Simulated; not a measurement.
## Si3N4 (P6_3/m):V_Si, thermodynamic levels from a 126-atom cell

Charge states of V_Si in Si3N4 (P6_3/m), set against the band edges. Model: a cell of 126 host atoms with 1 Si taken out.

Main program and level: unnamed code; place-levels on PBEsol runs: charge-transition levels and formation energies with image-charge correction and potential alignment at the atomic sites; PAW set soft_1.

### 1. The starting structure

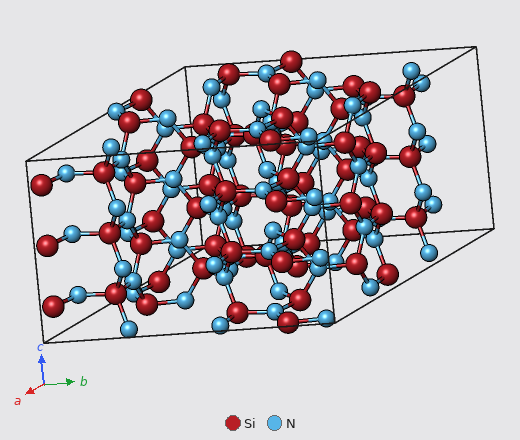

The cell as given, slightly off an axis (silicon red, nitrogen blue). Some periodic images of atoms are drawn too.

The cell holds 125 atoms: 53 Si and 72 N. Cell: a = 13.206 Å, b = 13.206 Å, c = 8.731 Å, α = 90.0°, β = 90.0°, γ = 120.0°. It derives from Si3N4 (space group P6_3/m). Nearest the centre at fractional (0.353, 0.473, 0.583): N61 at 1.73 Å, N112 at 1.74 Å, N70 at 1.74 Å, N66 at 1.74 Å, Si85 at 2.91 Å, Si2 at 2.91 Å, Si55 at 3.00 Å, Si51 at 3.00 Å.

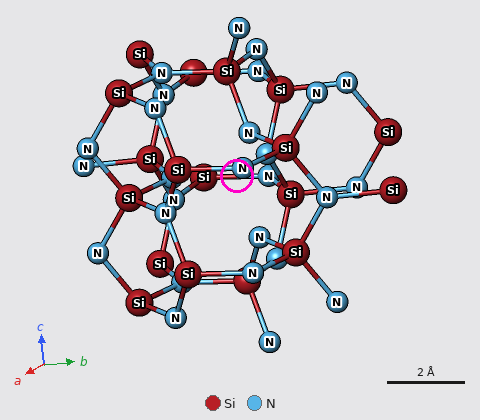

The atoms within 5 Å of the centre. A ring marks the centre wherever it is empty.

The host's dielectric constants go in as inputs: (4.29, 4.29, 4.37) for the electrons alone, (8.29, 8.29, 8.25) with the ions, from a response run on this crystal (DFPT, PBEsol) at that run's own cell.

The cell's shortest repeat is 8.7 Å.

### 2. What was run first

A transition level is the Fermi level at which two charge states cost the same, so each charge needs its own total energy, at its own relaxed structure.

Each atom starts 0.05 Å or so off its site in a random direction: a symmetric start keeps its symmetry, and would miss off-centre moves and Jahn–Teller distortions. Forces are taken at one point at (¼, ¼, ¼). The cell holds 4 electrons more than the neutral one, with a uniform background that keeps it neutral on the whole.

The sampling was tested on the host first: at the k-points planned (1x1x1 shifted 0.25 0.25 0.25) its energy lies 0.000 eV an atom from the dense-mesh value, under the bound of 0.02 eV set for this test; that bounds the host's error, not the defect's.

One of the inputs; charge, spin and start change from state to state.

qm4.relax/input.yaml reads:

```yaml
crystal:
  lattice:
    - [11.43668588, 6.60297367, 0.0]
    - [-11.43668588, 6.60297367, 0.0]
    - [0.0, 0.0, 8.73076733]
  atoms:
    - { symbol: Si, position: [0.01950046, 0.80655545, 0.25] }
    - { symbol: Si, position: [0.3528338, 0.47322211, 0.25] }
    - { symbol: Si, position: [0.68616713, 0.13988878, 0.25] }
    - { symbol: Si, position: [0.21294502, 0.01950046, 0.08333333] }
    - { symbol: Si, position: [0.54627835, 0.68616713, 0.08333333] }
    - { symbol: Si, position: [0.87961168, 0.3528338, 0.08333333] }
    - { symbol: Si, position: [0.13988878, 0.45372165, 0.08333333] }
    - { symbol: Si, position: [0.47322211, 0.12038832, 0.08333333] }
    - { symbol: Si, position: [0.80655545, 0.78705498, 0.08333333] }
    - { symbol: Si, position: [0.19344455, 0.21294502, 0.25] }
    - { symbol: Si, position: [0.52677789, 0.87961168, 0.25] }
    - { symbol: Si, position: [0.86011122, 0.54627835, 0.25] }
    - { symbol: Si, position: [0.12038832, 0.6471662, 0.25] }
    - { symbol: Si, position: [0.45372165, 0.31383287, 0.25] }
    - { symbol: Si, position: [0.78705498, 0.98049954, 0.25] }
    - { symbol: Si, position: [0.31383287, 0.86011122, 0.08333333] }
    - { symbol: Si, position: [0.6471662, 0.52677789, 0.08333333] }
    - { symbol: Si, position: [0.98049954, 0.19344455, 0.08333333] }
    - { symbol: "N", position: [0.0, 0.66666667, 0.25] }
    - { symbol: "N", position: [0.33333333, 0.33333333, 0.25] }
    - { symbol: "N", position: [0.66666667, 0.0, 0.25] }
    - { symbol: "N", position: [0.0, 0.33333333, 0.08333333] }
    - { symbol: "N", position: [0.33333333, 0.0, 0.08333333] }
    - { symbol: "N", position: [0.66666667, 0.66666667, 0.08333333] }
    - { symbol: "N", position: [0.21345843, 0.45653274, 0.25] }
    - { symbol: "N", position: [0.54679176, 0.12319941, 0.25] }
    - { symbol: "N", position: [0.8801251, 0.78986608, 0.25] }
    - { symbol: "N", position: [0.09025902, 0.8801251, 0.08333333] }
    - { symbol: "N", position: [0.42359235, 0.54679176, 0.08333333] }
    - { symbol: "N", position: [0.75692569, 0.21345843, 0.08333333] }
    - { symbol: "N", position: [0.12319941, 0.57640765, 0.08333333] }
    - { symbol: "N", position: [0.45653274, 0.24307431, 0.08333333] }
    - { symbol: "N", position: [0.78986608, 0.90974098, 0.08333333] }
    - { symbol: "N", position: [0.21013392, 0.09025902, 0.25] }
    - { symbol: "N", position: [0.54346726, 0.75692569, 0.25] }
    - { symbol: "N", position: [0.87680059, 0.42359235, 0.25] }
    - { symbol: "N", position: [0.1198749, 0.21013392, 0.08333333] }
    - { symbol: "N", position: [0.45320824, 0.87680059, 0.08333333] }
    - { symbol: "N", position: [0.78654157, 0.54346726, 0.08333333] }
    - { symbol: "N", position: [0.24307431, 0.78654157, 0.25] }
    - { symbol: "N", position: [0.57640765, 0.45320824, 0.25] }
    - { symbol: "N", position: [0.90974098, 0.1198749, 0.25] }
    - { symbol: Si, position: [0.01950046, 0.80655545, 0.58333333] }
    - { symbol: Si, position: [0.68616713, 0.13988878, 0.58333333] }
    - { symbol: Si, position: [0.21294502, 0.01950046, 0.41666667] }
    - { symbol: Si, position: [0.54627835, 0.68616713, 0.41666667] }
    - { symbol: Si, position: [0.87961168, 0.3528338, 0.41666667] }
    - { symbol: Si, position: [0.13988878, 0.45372165, 0.41666667] }
    - { symbol: Si, position: [0.47322211, 0.12038832, 0.41666667] }
    - { symbol: Si, position: [0.80655545, 0.78705498, 0.41666667] }
    - { symbol: Si, position: [0.19344455, 0.21294502, 0.58333333] }
    - { symbol: Si, position: [0.52677789, 0.87961168, 0.58333333] }
    - { symbol: Si, position: [0.86011122, 0.54627835, 0.58333333] }
    - { symbol: Si, position: [0.12038832, 0.6471662, 0.58333333] }
    - { symbol: Si, position: [0.45372165, 0.31383287, 0.58333333] }
    - { symbol: Si, position: [0.78705498, 0.98049954, 0.58333333] }
    - { symbol: Si, position: [0.31383287, 0.86011122, 0.41666667] }
    - { symbol: Si, position: [0.6471662, 0.52677789, 0.41666667] }
    - { symbol: Si, position: [0.98049954, 0.19344455, 0.41666667] }
    - { symbol: "N", position: [0.0, 0.66666667, 0.58333333] }
    - { symbol: "N", position: [0.33333333, 0.33333333, 0.58333333] }
    - { symbol: "N", position: [0.66666667, 0.0, 0.58333333] }
    - { symbol: "N", position: [0.0, 0.33333333, 0.41666667] }
    - { symbol: "N", position: [0.33333333, 0.0, 0.41666667] }
    - { symbol: "N", position: [0.66666667, 0.66666667, 0.41666667] }
    - { symbol: "N", position: [0.21345843, 0.45653274, 0.58333333] }
    - { symbol: "N", position: [0.54679176, 0.12319941, 0.58333333] }
    - { symbol: "N", position: [0.8801251, 0.78986608, 0.58333333] }
    - { symbol: "N", position: [0.09025902, 0.8801251, 0.41666667] }
    - { symbol: "N", position: [0.42359235, 0.54679176, 0.41666667] }
    - { symbol: "N", position: [0.75692569, 0.21345843, 0.41666667] }
    - { symbol: "N", position: [0.12319941, 0.57640765, 0.41666667] }
    - { symbol: "N", position: [0.45653274, 0.24307431, 0.41666667] }
    - { symbol: "N", position: [0.78986608, 0.90974098, 0.41666667] }
    - { symbol: "N", position: [0.21013392, 0.09025902, 0.58333333] }
    - { symbol: "N", position: [0.54346726, 0.75692569, 0.58333333] }
    - { symbol: "N", position: [0.87680059, 0.42359235, 0.58333333] }
    - { symbol: "N", position: [0.1198749, 0.21013392, 0.41666667] }
    - { symbol: "N", position: [0.45320824, 0.87680059, 0.41666667] }
    - { symbol: "N", position: [0.78654157, 0.54346726, 0.41666667] }
    - { symbol: "N", position: [0.24307431, 0.78654157, 0.58333333] }
    - { symbol: "N", position: [0.57640765, 0.45320824, 0.58333333] }
    - { symbol: "N", position: [0.90974098, 0.1198749, 0.58333333] }
    - { symbol: Si, position: [0.01950046, 0.80655545, 0.91666667] }
    - { symbol: Si, position: [0.3528338, 0.47322211, 0.91666667] }
    - { symbol: Si, position: [0.68616713, 0.13988878, 0.91666667] }
    - { symbol: Si, position: [0.21294502, 0.01950046, 0.75] }
    - { symbol: Si, position: [0.54627835, 0.68616713, 0.75] }
    - { symbol: Si, position: [0.87961168, 0.3528338, 0.75] }
    - { symbol: Si, position: [0.13988878, 0.45372165, 0.75] }
    - { symbol: Si, position: [0.47322211, 0.12038832, 0.75] }
    - { symbol: Si, position: [0.80655545, 0.78705498, 0.75] }
    - { symbol: Si, position: [0.19344455, 0.21294502, 0.91666667] }
    - { symbol: Si, position: [0.52677789, 0.87961168, 0.91666667] }
    - { symbol: Si, position: [0.86011122, 0.54627835, 0.91666667] }
    - { symbol: Si, position: [0.12038832, 0.6471662, 0.91666667] }
    - { symbol: Si, position: [0.45372165, 0.31383287, 0.91666667] }
    - { symbol: Si, position: [0.78705498, 0.98049954, 0.91666667] }
    - { symbol: Si, position: [0.31383287, 0.86011122, 0.75] }
    - { symbol: Si, position: [0.6471662, 0.52677789, 0.75] }
    - { symbol: Si, position: [0.98049954, 0.19344455, 0.75] }
    - { symbol: "N", position: [0.0, 0.66666667, 0.91666667] }
    - { symbol: "N", position: [0.33333333, 0.33333333, 0.91666667] }
    - { symbol: "N", position: [0.66666667, 0.0, 0.91666667] }
    - { symbol: "N", position: [0.0, 0.33333333, 0.75] }
    - { symbol: "N", position: [0.33333333, 0.0, 0.75] }
    - { symbol: "N", position: [0.66666667, 0.66666667, 0.75] }
    - { symbol: "N", position: [0.21345843, 0.45653274, 0.91666667] }
    - { symbol: "N", position: [0.54679176, 0.12319941, 0.91666667] }
    - { symbol: "N", position: [0.8801251, 0.78986608, 0.91666667] }
    - { symbol: "N", position: [0.09025902, 0.8801251, 0.75] }
    - { symbol: "N", position: [0.42359235, 0.54679176, 0.75] }
    - { symbol: "N", position: [0.75692569, 0.21345843, 0.75] }
    - { symbol: "N", position: [0.12319941, 0.57640765, 0.75] }
    - { symbol: "N", position: [0.45653274, 0.24307431, 0.75] }
    - { symbol: "N", position: [0.78986608, 0.90974098, 0.75] }
    - { symbol: "N", position: [0.21013392, 0.09025902, 0.91666667] }
    - { symbol: "N", position: [0.54346726, 0.75692569, 0.91666667] }
    - { symbol: "N", position: [0.87680059, 0.42359235, 0.91666667] }
    - { symbol: "N", position: [0.1198749, 0.21013392, 0.75] }
    - { symbol: "N", position: [0.45320824, 0.87680059, 0.75] }
    - { symbol: "N", position: [0.78654157, 0.54346726, 0.75] }
    - { symbol: "N", position: [0.24307431, 0.78654157, 0.91666667] }
    - { symbol: "N", position: [0.57640765, 0.45320824, 0.91666667] }
    - { symbol: "N", position: [0.90974098, 0.1198749, 0.91666667] }
  host:
    repeats: [1, 1, 3]
    atoms:
      - { symbol: Si, position: [0.01950046, 0.80655545, 0.75] }
      - { symbol: Si, position: [0.3528338, 0.47322211, 0.75] }
      # ... 40 more atoms of the perfect host
total_charge: -4
basis:
  ecutwfc: 420
  xc_grid: 2
hamiltonian:
  xc: pbesol
  pseudopotentials: { kind: paw, paw: { folder: soft_1 }, xc_functional: pbe }
kpoints:
  mp_grid: { grid: [1, 1, 1], shift: [0.25, 0.25, 0.25] }
scf:
  occupations: { method: fixed }
  max_iter: 100
output:
  forces: true
  charged_corrections:
    epsilon: [4.29, 4.29, 4.37]
    static_epsilon: [8.29, 8.29, 8.25]
    defect_position: [0.352834, 0.473222, 0.583333]
relax:
  f_tol: 0.02
  max_steps: 80
  random_displacement: { amplitude: 0.05, seed: 8734 }
checkpoint:
  write: "../qm4.relax.run"
  compress: false
  write_wavefunctions: true
  write_every: 100000
```

Started as:

```
dft run input.yaml --threads 4 --pin off --max-ram 15073MiB --backend cpu --events-out ev --progress --plain --runs-dir out
```

The relaxed structure is kept and the sampling changed to a 2×2×2 shifted mesh.

The run of this state that the levels use, under PBEsol:

qm4.point/input.yaml reads:

```yaml
crystal:
  checkpoint: "../qm4.relax.run"
  host: checkpoint
total_charge: -4
basis:
  ecutwfc: 420
  xc_grid: 2
hamiltonian:
  xc: pbesol
  pseudopotentials: { kind: paw, paw: { folder: soft_1 }, xc_functional: pbe }
kpoints:
  mp_grid: { grid: [2, 2, 2], shift: [0.5, 0.5, 0.5] }
scf:
  occupations: { method: fermi_dirac, width: 0.01 }
  max_iter: 100
output:
  forces: true
  eigenvalues: true
  charged_corrections:
    epsilon: [4.29, 4.29, 4.37]
    static_epsilon: [8.29, 8.29, 8.25]
    defect_position: [0.352834, 0.473222, 0.583333]
  eigenstates: { localisation: true }
  populations: true
checkpoint:
  read: "../qm4.relax.run"
  write: "../qm4.point.run"
  compress: false
  write_wavefunctions: false
  write_every: 100000
```

Relaxations under PBEsol at one point at (¼, ¼, ¼); times on 4 threads of Arm Neoverse V2, shared host:

```csv
charge,moment (μB),occupations,outcome,steps,largest displacement against the far atoms (Å),time
−4,0,fixed,converged,7,0.26,3.6 min
−3,1,fixed,converged,8,0.22,10 min
−2,0,fixed,not converged,-,-,2.5 min
−2,0,fermi-dirac,converged,7,0.16,3.9 min
−2,2,fixed,converged,10,0.14,13 min
−1,1,fixed,converged,8,0.21,11 min
−1,3,fixed,converged,8,0.18,8.7 min
0,0,fixed,converged,9,0.20,5.8 min
0,2,fixed,converged,9,0.20,14 min
```

Single points under PBEsol at a 2×2×2 shifted mesh; times on 4 threads of Arm Neoverse V2, shared host:

```csv
charge,moment (μB),occupations,outcome,time
−4,0,fermi-dirac,converged,3.1 min
−3,1,fermi-dirac,converged,8.3 min
−2,0,fermi-dirac,converged,4.4 min
−2,2,fermi-dirac,converged,9.5 min
−1,1,fermi-dirac,converged,9.3 min
−1,3,fermi-dirac,converged,7.9 min
0,0,fermi-dirac,converged,4.2 min
0,2,fermi-dirac,converged,11 min
```

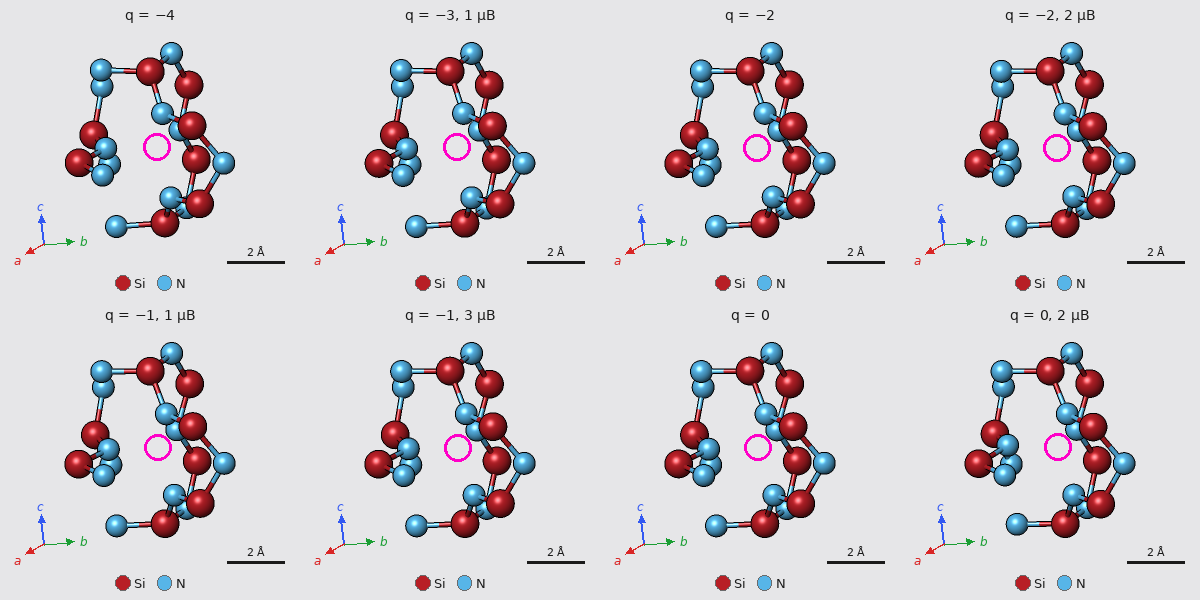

The structures near the centre after relaxation with PBEsol, by charge. A ring marks the centre wherever it is empty.

Distances (Å) from the ideal centre to the nearest atoms after relaxation with PBEsol:

```csv
charge,moment (μB),1.,2.,3.,4.,5.,6.
−4,0,N 1.82,N 1.87,N 1.91,N 1.91,Si 2.84,Si 2.84
−3,1,N 1.82,N 1.83,N 1.89,N 1.90,Si 2.85,Si 2.85
−2,0,N 1.81,N 1.81,N 1.87,N 1.88,Si 2.86,Si 2.87
−2,2,N 1.80,N 1.82,N 1.84,N 1.86,Si 2.86,Si 2.86
−1,1,N 1.78,N 1.81,N 1.82,N 1.85,Si 2.86,Si 2.87
−1,3,N 1.78,N 1.82,N 1.82,N 1.83,Si 2.87,Si 2.87
0,0,N 1.77,N 1.81,N 1.82,N 1.85,Si 2.87,Si 2.87
0,2,N 1.78,N 1.81,N 1.84,N 1.84,Si 2.86,Si 2.90
```

(Part 1 of 2 ends here.)

[Logs are printed without paths, hosts, clocks, repeated set-up lines and the standing remarks that a program may print on its own settings, such as how far it seeks lower states.]

[Hosts, paths, dates, database ids (printed as entryN), source tags and the programs' standing remarks are cut or masked in the printed files.]

[Where a table of states has a column of steps, it counts the stored structures, which are thinned; the runs took as many ionic steps or more.]

[A defect's name tells the site on which it was built; relaxed atoms can leave that site.]

[For some hosts the program warned that the k-mesh of the response run may be too coarse for force constants and the static dielectric constant; such warnings are not shown here.]
